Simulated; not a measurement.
**Ge: single-point calculation**

- system: Ge (slab, 7 atoms in the cell)
- method: DFT, LDA, plane waves, PAW, no spin polarisation

The structure derives from an entry of the Crystallography Open Database. Figures and captions count atoms from 1; the log counts them from 0 in places.

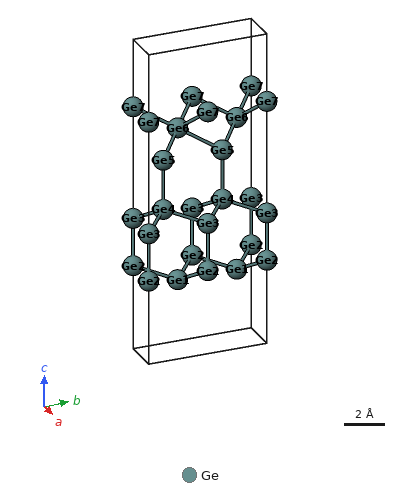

**Figure 1.** The input geometry (ball-and-stick view of the 1 × 2 repeat of the cell, with the vacuum cut short, seen slightly off an axis; atoms are numbered from 1 in the order of the input).

Input:
```yaml
crystal:
  lattice:
    - [4.013369413, 0.0, 0.0]
    - [-2.0066847065, 3.4756798664, 0.0]
    - [0.0, 0.0, 26.3730304083]
  atoms:
    - { symbol: Ge, position: [0.3333333333, 0.6666666667, 0.3222989496] }
    - { symbol: Ge, position: [0.0, 0.0, 0.3533619556] }
    - { symbol: Ge, position: [0.0, 0.0, 0.4465509735] }
    - { symbol: Ge, position: [0.6666666667, 0.3333333333, 0.4776781492] }
    - { symbol: Ge, position: [0.6666666667, 0.3333333333, 0.5745858661] }
    - { symbol: Ge, position: [0.3333333333, 0.6666666667, 0.6214499341] }
    - { symbol: Ge, position: [0.0, 0.0, 0.6664983084] }
basis:
  ecutwfc: 420
kpoints:
  mp_grid: { grid: [9, 9, 1] }
hamiltonian:
  xc: lda
scf:
  occupations: { method: gaussian, width: 0.1 }
output:
  forces: true
  eigenvalues: true
efield:
  axis: 3
  dipole_correction: true
  ramp_width: 0.04
```

Run as:
```bash
dft run input.yaml --threads 2 --pin off --max-ram 5120MiB --backend cpu --events-out ev --progress --plain --runs-dir out
```

What the program printed:
```
Engine: dft, x86_64-unknown-linux-gnu
Pseudopotentials: kind: paw
Pseudopotential: Ge, paw, valence charge 14, recommended cutoff 420 eV (normal), Ge.paw
Functional definition: SPW92
  exchange = slater_x
  correlation = pw_c
Crystal: 7 atoms, lattice volume = 367.882 Å³
Basis set: ecut = 420 eV, 7265 PW (Γ)
Bands: 59, of which v1, the nominal top of the filled ones, is band 49 counted from 1 (48 counted from 0)
Symmetry: 6 space group operations
Space group: P3m1 (ITA 156), of the structure as read, at distance tolerance 7.2e-5 Å
k-points: 12 of 81 (time reversal used)
Non-local potential: Ge, projectors of the file, l = 0: 2, l = 1: 2, l = 2: 3, l = 3: 1
PAW form: soft (Blöchl's): semilocal exchange-correlation on the pseudo side does not see the compensation charge
PAW frozen core: Ge, regenerated for the run's functional, and the local potential with it (the file was generated under x = pbe(κ = 0.804, μ = 0.2195149727645171), c = pbe(β = 0.06672455060314922))
PAW one-centre angular grid: Ge, 590 points (default); XC on 64 Gauss nodes
Initial density: superposition of atomic densities (neutral atoms: chi_scale 0, normalization atom), corrected by the library's trained network
Initial wavefunctions: pseudopotential atomic-orbital guess
Functional: x = slater, c = lda
SCF iter   1: F=—  HF=-29507.212971 eV  |F-HF|=—  |Δ(HF+E_count)|=         —  Δρ=4.48e-3  dr2=7.14e-1  ethr=1.77e-3  p=0.043 e·Å  D=2.11e-2 V/Å  ΔV_dip=-0.56 eV  dr2_dipole=3.53e-1  V_vac-E_F(+/−)=4.49/5.05 eV  ⟨swp⟩=6.8  Hψ=2668  notcnv=0  defer=3
efield: sawtooth ramp at fractional position 0.9744 (placed from the atoms, in the widest stretch of the axis that holds none; the zero of the levels goes with the place), width 0.0400; the density the first Hamiltonian is built on has a dipole p = 0.043 e·Å; the dipole correction subtracts the counter field D = 2.11e-2 V/Å, which shifts the + side's vacuum level by -0.56 eV against the − side's; the planar-averaged density in the ramp window peaks in size at 1.3e-5 e/Å³
preconditioner: auto → LDOS  [metal: Δε(μ)=0.024 eV  Ē_g=21.994 eV  σ=0.100 eV  W_gap=0.13  n_scr=84 (ndim 8)  ℏωp=19.2 eV  f_vac=0.539  D(μ)=4.10/eV (n_scr^D=10)  β→1.0]
SCF iter   2: F=—  HF=-29507.191020 eV  |F-HF|=—  |Δ(HF+E_count)|=   2.20e-2  Δρ=1.49e-3  dr2=3.41e-2  ethr=7.29e-4  p=0.036 e·Å  D=1.75e-2 V/Å  ΔV_dip=-0.46 eV  dr2_dipole=1.46e-2  V_vac-E_F(+/−)=4.44/4.90 eV  ⟨swp⟩=2.0  Hψ=867  notcnv=0  defer=52
SCF iter   3: F=—  HF=-29507.186830 eV  |F-HF|=—  |Δ(HF+E_count)|=   4.19e-3  Δρ=5.20e-4  dr2=1.75e-3  ethr=3.48e-5  p=0.041 e·Å  D=2.03e-2 V/Å  ΔV_dip=-0.54 eV  dr2_dipole=1.27e-6  V_vac-E_F(+/−)=4.38/4.92 eV  ⟨swp⟩=3.0  Hψ=1303  notcnv=0  defer=52
SCF iter   4: F=—  HF=-29507.186292 eV  |F-HF|=—  |Δ(HF+E_count)|=   5.38e-4  Δρ=1.25e-4  dr2=3.36e-4  ethr=1.79e-6  p=0.042 e·Å  D=2.07e-2 V/Å  ΔV_dip=-0.55 eV  dr2_dipole=5.26e-5  V_vac-E_F(+/−)=4.37/4.92 eV  ⟨swp⟩=2.0  Hψ=1243  notcnv=0  defer=52
SCF iter   5: F=—  HF=-29507.186267 eV  |F-HF|=—  |Δ(HF+E_count)|=   2.56e-5  Δρ=4.74e-5  dr2=2.09e-5  ethr=3.43e-7  p=0.043 e·Å  D=2.11e-2 V/Å  ΔV_dip=-0.56 eV  dr2_dipole=6.20e-6  V_vac-E_F(+/−)=4.35/4.91 eV  ⟨swp⟩=2.0  Hψ=1243  notcnv=0  defer=52
SCF iter   6: F=—  HF=-29507.186283 eV  |F-HF|=—  |Δ(HF+E_count)|=   1.67e-5  Δρ=1.70e-5  dr2=3.44e-6  ethr=2.13e-8  p=0.043 e·Å  D=2.14e-2 V/Å  ΔV_dip=-0.56 eV  dr2_dipole=2.81e-7  V_vac-E_F(+/−)=4.35/4.91 eV  ⟨swp⟩=2.0  Hψ=1275  notcnv=0  defer=33
SCF iter   7: F=—  HF=-29507.186283 eV  |F-HF|=—  |Δ(HF+E_count)|=   2.89e-8  Δρ=5.55e-6  dr2=4.10e-7  ethr=3.51e-9  p=0.044 e·Å  D=2.14e-2 V/Å  ΔV_dip=-0.57 eV  dr2_dipole=6.78e-8  V_vac-E_F(+/−)=4.34/4.91 eV  ⟨swp⟩=2.0  Hψ=882  notcnv=0  defer=33
SCF iter   8: F=-29507.186283 eV  HF=-29507.186283 eV  |F-HF|=1.91e-8  |Δ(HF+E_count)|=   4.43e-8  Δρ=1.91e-6  dr2=3.74e-8  ethr=1.02e-10  p=0.044 e·Å  D=2.15e-2 V/Å  ΔV_dip=-0.57 eV  dr2_dipole=1.50e-9  V_vac-E_F(+/−)=4.34/4.91 eV  ⟨swp⟩=12.4  Hψ=3070  notcnv=0
SCF 1 converged in 8 iterations: F = -29507.186283 eV  dr2 = 3.74e-8
  greatest PAW one-centre occupation: 0.998 electrons in one spin orbital (limit 2), on the Ge atom at site 6 (counted from 0), in its partial waves of l = 2
SCF converged after 8 iterations
Free energy (F): -29507.186283 eV
Harris-Foulkes:  -29507.186283 eV  (|F-HF|=1.91e-8)
Internal energy: -29507.162689 eV  (E = F + TS)
E sigma→0 (E₀):  -29507.174486 eV
Entropy (-TS):   -0.023594 eV (-3.371 meV/atom)
Fermi energy:    0.856621 eV
Dipole field:    D = 0.021505 V/Å  (p = 0.043720 e·Å, saw-weighted, corrected)
Work function:   Φ+ = 4.3413 eV   Φ− = 4.9084 eV
Levels:          The Fermi level and band energies are counted from a zero that moves with the ramp; work functions are not
--- Per-component energies (eV) ---
  E_band       = -1785.444665
  E_kinetic    = 777.985502
  E_local      = -107732.828223  (includes V_loc(G=0)·N_el)
  E_nonlocal   = 2939.968395
  E_hartree    = 52439.608538
  E_xc         = -524.177242
  E_vxc        = -452.548638  (∫ρ·V_xc dr)
  E_paw        = -13577.264512  (= ΣΔE_a)
  E_vpaw       = -2197.196922  (= ΣTr[D̂ρ^β])
  E_aug_tail   = 0.001985  (compensation charges beyond the density's cutoff)
  E_efield     = 0.000470  (sawtooth field / dipole correction)
  E_vefield    = -0.012032  (∫n·V_field dr)
  E_ewald      = 36156.184115
  E_core_change = 13.358284  (= ΣΔE_core)
  E_smearing   = -0.023594  (= −TS)
  E_closure    = 0.000000  (closes the sum)
  Σ components = -29507.186283   (vs F -29507.186283, Δ=0.00e0)
--- Forces (eV/Å), atoms counted from 1 ---
  atom   1  Ge     0.00000000     0.00000000     0.29870871
  atom   2  Ge    -0.00000000    -0.00000000    -0.48602661
  atom   3  Ge     0.00000000     0.00000000     0.32142920
  atom   4  Ge     0.00000000    -0.00000000    -0.02281437
  atom   5  Ge    -0.00000000    -0.00000000     0.05325555
  atom   6  Ge     0.00000000     0.00000000    -0.01982222
  atom   7  Ge    -0.00000000    -0.00000000    -0.14470901
  max |Σ_I F_I| component: 2.13e-5 eV/Å
--- Band table (eV; the first three rows and the last of 12) ---
  k-point 0: bands = ["-24.1303", "-24.1303", "-24.0938", "-24.0891", "-24.0891", "-24.0521", "-24.0521", "-24.0502", "-24.0171", "-24.0171", "-23.9042", "-23.9042", "-23.8609", "-23.8407", "-23.8407", "-23.8000", "-23.7891", "-23.7891", "-23.7575", "-23.7575", "-23.7386", "-23.6606", "-23.6606", "-23.6303", "-23.6303", "-23.5670", "-23.5670", "-23.5073", "-23.5073", "-23.4910", "-23.3827", "-23.3033", "-23.3033", "-23.2727", "-23.2727", "-11.6439", "-11.1074", "-10.0444", "-7.6153", "-5.0614", "-3.0487", "-0.8827", "-0.0586", "-0.0586", "0.2153", "0.2153", "0.8547", "0.8547", "1.2293", "1.5148", "1.5773", "1.5773", "1.7848", "1.9475", "3.1323", "4.2011", "4.2011", "4.7345", "4.9618"]
  k-point 1: bands = ["-24.1298", "-24.1256", "-24.0944", "-24.0873", "-24.0868", "-24.0567", "-24.0524", "-24.0472", "-24.0168", "-24.0161", "-23.9072", "-23.9068", "-23.8618", "-23.8348", "-23.8335", "-23.7984", "-23.7902", "-23.7902", "-23.7636", "-23.7582", "-23.7367", "-23.6697", "-23.6691", "-23.6275", "-23.6230", "-23.5691", "-23.5678", "-23.5082", "-23.5026", "-23.4869", "-23.3801", "-23.3119", "-23.3111", "-23.2691", "-23.2653", "-11.5021", "-10.9731", "-9.9110", "-7.5314", "-5.0790", "-3.2609", "-1.7322", "-1.2442", "-0.6354", "-0.4909", "-0.1377", "0.1086", "0.6403", "0.8876", "1.6007", "2.0105", "2.4024", "2.5774", "2.9514", "3.8978", "4.3340", "4.5457", "4.6707", "4.8923"]
  k-point 2: bands = ["-24.1285", "-24.1143", "-24.0948", "-24.0832", "-24.0810", "-24.0621", "-24.0532", "-24.0450", "-24.0156", "-24.0132", "-23.9114", "-23.9106", "-23.8646", "-23.8217", "-23.8215", "-23.7968", "-23.7938", "-23.7926", "-23.7777", "-23.7592", "-23.7304", "-23.6856", "-23.6838", "-23.6271", "-23.6116", "-23.5728", "-23.5670", "-23.5111", "-23.4924", "-23.4813", "-23.3713", "-23.3265", "-23.3238", "-23.2672", "-23.2537", "-11.0809", "-10.5772", "-9.5201", "-7.3365", "-5.3163", "-4.2300", "-3.2341", "-2.3754", "-1.5533", "-1.1899", "-0.7056", "-0.5468", "0.1460", "0.6525", "1.2377", "2.4253", "2.6038", "2.8493", "3.0713", "4.0977", "4.8387", "5.2404", "5.2601", "5.6421"]
  k-point 11: bands = ["-24.1155", "-24.0976", "-24.0918", "-24.0770", "-24.0730", "-24.0706", "-24.0472", "-24.0403", "-24.0177", "-24.0026", "-23.9323", "-23.9030", "-23.8685", "-23.8024", "-23.8010", "-23.7962", "-23.7956", "-23.7860", "-23.7854", "-23.7789", "-23.7243", "-23.7118", "-23.7010", "-23.6726", "-23.5917", "-23.5748", "-23.5428", "-23.5282", "-23.4774", "-23.4554", "-23.3587", "-23.3389", "-23.3249", "-23.3214", "-23.2172", "-8.6366", "-8.5874", "-8.0658", "-7.6435", "-7.1711", "-7.0165", "-6.6401", "-3.1810", "-3.0145", "-2.4574", "-2.2334", "-1.7024", "-1.3803", "0.2802", "0.7285", "2.0251", "3.3561", "3.7488", "4.0584", "5.4012", "5.6216", "6.3109", "6.3832", "6.9156"]
```

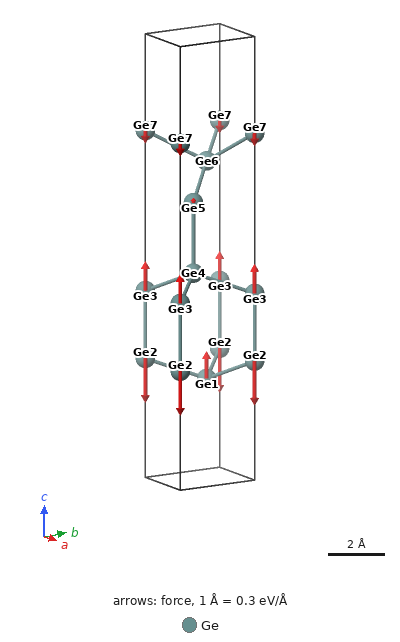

**Figure 2.** Forces on the atoms as red arrows (ball-and-stick view of the cell of the calculation, with the vacuum cut short, seen slightly off an axis; atoms are numbered from 1 in the order of the input); the smallest are left out. The largest act on Ge2 (0.49 eV/Å); Ge3 (0.32 eV/Å); Ge1 (0.30 eV/Å). The geometry is not a stationary point of this energy.

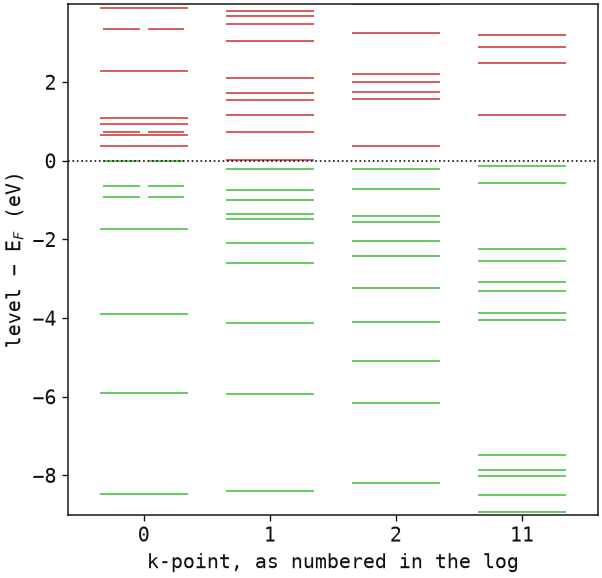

**Figure 3.** Kohn–Sham levels near the Fermi level (dotted) at the few k-points that the log prints; levels within 0.02 eV of each other stand side by side. The system is metallic on the full mesh.

Results in brief:

- outcome: converged
- electrons treated: 98
- free energy: −29507.1863 eV
- Fermi energy: 0.857 eV
- gap on the k-point mesh: none (metallic)
- largest force (length of the vector): 0.486 eV/Å
- hardware: 2 threads of Intel Xeon (Granite Rapids), 32 GiB of memory available, shared host
- wall time: 5.2 s (CPU time 9.9 s)
- peak memory: 0.66 GiB

Remarks:

Settings chosen away from the usual ones: hamiltonian.xc set to lda (from pbesol).
